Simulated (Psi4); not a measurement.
# C2H4Cl2 (1,1-dichloroethane): BHLYP/cc-pVDZ

What is the vertical ionisation energy of C2H4Cl2 (1,1-dichloroethane) at BHLYP/cc-pVDZ? 

The calculation is run with Psi4 1.11.

2 further runs of the same task are left out: 2 set aside as unsound or not needed.

**The experiment to reproduce.**

NIST CCCBDB quotes, for the gas: dipole moment 2.06 D.

How close the calculation comes is told below.

### 1 The molecule

The species is C2H4Cl2 (8 atoms), meant as a singlet with charge 0. SMILES: `CC(Cl)Cl`. The shape is that of a PBE0-D4/def2-TZVP optimisation.

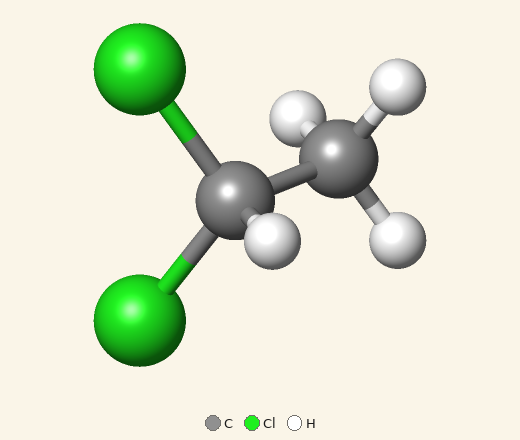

Viewed from a chosen angle; carbon grey, chlorine green, hydrogen white.

### 2 The energy at BHLYP/cc-pVDZ

run.py

```python
import psi4

psi4.set_memory('2200 MB')
psi4.set_num_threads(1)
psi4.core.set_output_file('output.dat', False)

mol = psi4.geometry("""
0 1
C      0.213020     0.798120    -0.002120
C     -0.185930    -0.645420     0.131760
Cl     1.107800    -1.715690    -0.450970
Cl    -1.697540    -0.967710    -0.745710
H      0.389570     1.047800    -1.048450
H     -0.583060     1.435840     0.385990
H      1.127130     0.979860     0.565730
H     -0.370980    -0.932790     1.163760
symmetry c1
""")

psi4.set_options({
    'basis': 'cc-pVDZ',
    'reference': 'rks',
    'puream': True,
    'e_convergence': 1e-09,
    'd_convergence': 1e-08,
    'scf_type': 'pk',
    'dft_radial_points': 99,
    'dft_spherical_points': 590,
})

result, w = psi4.energy("BHHLYP", molecule=mol, return_wfn=True)
psi4.oeprop(w, "WIBERG_LOWDIN_INDICES", "DIPOLE", "MAYER_INDICES")
print(f'BHHLYP energy: {result:.10f} Eh')
for k, v in sorted(psi4.core.scalar_variables().items()):
    print(f'{k:45s} {v:18.10f}')
```

Command:

```bash
python run.py
```

output.dat:

```text
[...]
  Running in c1 symmetry.
[...]
  Nuclear repulsion =  209.822857765772625
[...]
  Multiplicity = 1
[...]
  Nalpha       = 25
  Nbeta        = 25
[...]
    Number of basis functions: 84
[...]
   @RKS iter   1:  -998.88019550228694   -1.32503e-01   5.13112e-03 DIIS/ADIIS
[...]
   @RKS iter  11:  -998.98015746225929   -1.13687e-12   2.53633e-09 DIIS
[...]
    Orbital Energies [Eh]
    ---------------------
    Doubly Occupied:
       1A   -102.807145     2A   -102.807144     3A    -10.719926
       4A    -10.615495     5A     -9.885897     6A     -9.885862
       7A     -7.536910     8A     -7.536909     9A     -7.529402
      10A     -7.529402    11A     -7.529225    12A     -7.529224
      13A     -1.029455    14A     -0.932298    15A     -0.856852
      16A     -0.707055    17A     -0.568370    18A     -0.539348
      19A     -0.510978    20A     -0.462262    21A     -0.456126
      22A     -0.386641    23A     -0.381029    24A     -0.362013
      25A     -0.359488
[...]
  @RKS Final Energy:  -998.98015746225929
   => Energetics <=
    Nuclear Repulsion Energy =            209.8228577657726248
    One-Electron Energy =               -1793.3803573472046082
    Two-Electron Energy =                 619.9592441017204010
    DFT Exchange-Correlation Energy =     -35.3819019825476317
    Empirical Dispersion Energy =           0.0000000000000000
    VV10 Nonlocal Energy =                  0.0000000000000000
    Total Energy =                       -998.9801574622592852
[...]
 Multipole Moments:
 ------------------------------------------------------------------------------------
     Multipole            Electronic (a.u.)      Nuclear  (a.u.)        Total (a.u.)
 ------------------------------------------------------------------------------------
 L = 1.  Multiply by 2.5417464519 to convert [e a0] to [Debye]
 Dipole X            :         -1.3374246            1.4538219            0.1163973
 Dipole Y            :         -5.9357577            6.5811276            0.6453698
 Dipole Z            :         -2.3339966            2.8639390            0.5299425
 Magnitude           :                                                    0.8431427
[...]
```

The script printed:

```text
BHHLYP energy: -998.9801574623 Eh
CURRENT ENERGY                                   -998.9801574623
CURRENT REFERENCE ENERGY                         -998.9801574623
DD SOLVATION ENERGY                                 0.0000000000
DFT FUNCTIONAL TOTAL ENERGY                      -998.9801574623
DFT TOTAL ENERGY                                 -998.9801574623
DFT VV10 ENERGY                                     0.0000000000
DFT XC ENERGY                                     -35.3819019825
GRID ELECTRONS ALPHA                               25.0000001463
GRID ELECTRONS BETA                                25.0000001463
GRID ELECTRONS TOTAL                               50.0000002926
NUCLEAR REPULSION ENERGY                          209.8228577658
ONE-ELECTRON ENERGY                             -1793.3803573472
PCM POLARIZATION ENERGY                             0.0000000000
PE ENERGY                                           0.0000000000
SCF ITERATION ENERGY                             -998.9801574623
SCF ITERATIONS                                     11.0000000000
SCF TOTAL ENERGY                                 -998.9801574623
TWO-ELECTRON ENERGY                               619.9592441017
XC GRID RADIAL POINTS                              99.0000000000
XC GRID SPHERICAL POINTS                          590.0000000000
XC GRID TOTAL POINTS                           434258.0000000000
```

It took 30 s on 1 thread of Intel Xeon Platinum 8259CL at 2.50GHz (Skylake/Cascade Lake), shared host; peak memory 1.4 GiB.

### 3 The doublet cation: energy and gradient at UBHLYP/cc-pVDZ

job.py

```python
import psi4

psi4.set_memory(2200000000)
psi4.set_num_threads(1)
psi4.core.set_output_file('output.dat', False)

geom = psi4.geometry("""
1 2
C      0.40254946     1.50822821    -0.00400622
C     -0.35135678    -1.21966704     0.24899031
Cl     2.09343860    -3.24218421    -0.85220979
Cl    -3.20788569    -1.82870687    -1.40918767
H      0.73618061     1.98005503    -1.98128336
H     -1.10182371     2.71334436     0.72941539
H      2.12996701     1.85166704     1.06907476
H     -0.70105060    -1.76271763     2.19918767
units au
symmetry c1
no_reorient
no_com
""")

options = {'reference': 'uks', 'puream': True, 'e_convergence': 1e-09, 'd_convergence': 1e-08, 'scf_type': 'pk', 'dft_radial_points': 99, 'dft_spherical_points': 590, 'maxiter': 100}
psi4.set_options(options)

E, wfn = psi4.gradient("bhhlyp/cc-pVDZ", return_wfn=True)
print('gradient / Eh bohr^-1')
print(E.np.round(6))
print(f'energy = {wfn.energy():.10f} Eh')
```

Command:

```bash
python job.py
```

output.dat, shortened:

```text
[...]
  Running in c1 symmetry.
[...]
  Nuclear repulsion =  209.822857910005155
[...]
  Multiplicity = 2
[...]
  Nalpha       = 25
  Nbeta        = 24
[...]
    Number of basis functions: 84
[...]
   @UKS iter   1:  -998.46616941263756    2.81523e-01   5.24808e-03 DIIS/ADIIS
[...]
   @UKS iter  17:  -998.57176619723271   -1.25056e-11   9.98870e-09 DIIS
[...]
   @S^2 Observed:                7.617683113E-01
[...]
  @UKS Final Energy:  -998.57176619723271
   => Energetics <=
    Nuclear Repulsion Energy =            209.8228579100051547
    One-Electron Energy =               -1780.1570281200013142
    Two-Electron Energy =                 606.9487607212838611
    DFT Exchange-Correlation Energy =     -35.1863567085204849
    Empirical Dispersion Energy =           0.0000000000000000
    VV10 Nonlocal Energy =                  0.0000000000000000
    Total Energy =                       -998.5717661972327051
[...]
 Multipole Moments:
 ------------------------------------------------------------------------------------
     Multipole            Electronic (a.u.)      Nuclear  (a.u.)        Total (a.u.)
 ------------------------------------------------------------------------------------
 L = 1.  Multiply by 2.5417464519 to convert [e a0] to [Debye]
 Dipole X            :         17.2610075          -17.5751711           -0.3141636
 Dipole Y            :         78.4011757          -79.6914325           -1.2902568
 Dipole Z            :         34.6731386          -34.9574578           -0.2843192
 Magnitude           :                                                    1.3580496
[...]
  -Total Gradient:
     Atom            X                  Y                   Z
    ------   -----------------  -----------------  -----------------
       1       -0.000314367029     0.001669355277     0.007158797397
       2       -0.005202809883    -0.031912982941    -0.031466577832
       3        0.013224648705     0.011250188228     0.014813996215
       4       -0.008549181167     0.017056331773     0.012527251701
       5       -0.000502427772    -0.001463737134     0.001078788524
       6        0.000961451629    -0.000252305490    -0.002228930224
       7       -0.000501511764     0.000140261824    -0.002380543550
       8        0.000885720599     0.003521337491     0.000504159921
[...]
```

On the terminal:

```text
gradient / Eh bohr^-1
[[-0.000314  0.001669  0.007159]
 [-0.005203 -0.031913 -0.031467]
 [ 0.013225  0.01125   0.014814]
 [-0.008549  0.017056  0.012527]
 [-0.000502 -0.001464  0.001079]
 [ 0.000961 -0.000252 -0.002229]
 [-0.000502  0.00014  -0.002381]
 [ 0.000886  0.003521  0.000504]]
energy = -998.5717661972 Eh
```

It took 92 s on 1 thread of Intel Xeon Platinum 8259CL at 2.50GHz (Skylake/Cascade Lake), shared host; peak memory 1.4 GiB.

### 4 What came out

At BHLYP/cc-pVDZ:

| quantity | value |
| --- | --- |
| singlet C2H4Cl2: total energy | -998.98016 Eh |
| singlet C2H4Cl2: dipole moment | 2.14 D |
| singlet C2H4Cl2: HOMO energy | -9.78 eV |
| singlet C2H4Cl2: LUMO energy | 1.55 eV |
| singlet C2H4Cl2: HOMO–LUMO gap | 11.33 eV |
| doublet cation: total energy | -998.57177 Eh |
| doublet cation: HOMO energy (highest over α and β) | -16.30 eV |
| doublet cation: LUMO energy (lowest over α and β) | -12.44 eV |
| doublet cation: ⟨S²⟩ | 0.762 |
| doublet cation: largest force on an atom | 2.320 eV/Å |
| vertical ionisation energy (to the doublet cation) | 11.113 eV |

In words: Removing an electron at fixed nuclei costs 11.11 eV (1072 kJ/mol). −ε(HOMO) before ionisation, 9.78 eV, is 1.33 eV below this ionisation energy. At BHLYP/cc-pVDZ: The measured dipole moment is 2.06 D (NIST CCCBDB); the computed value is 0.08 D (4 %) too high.
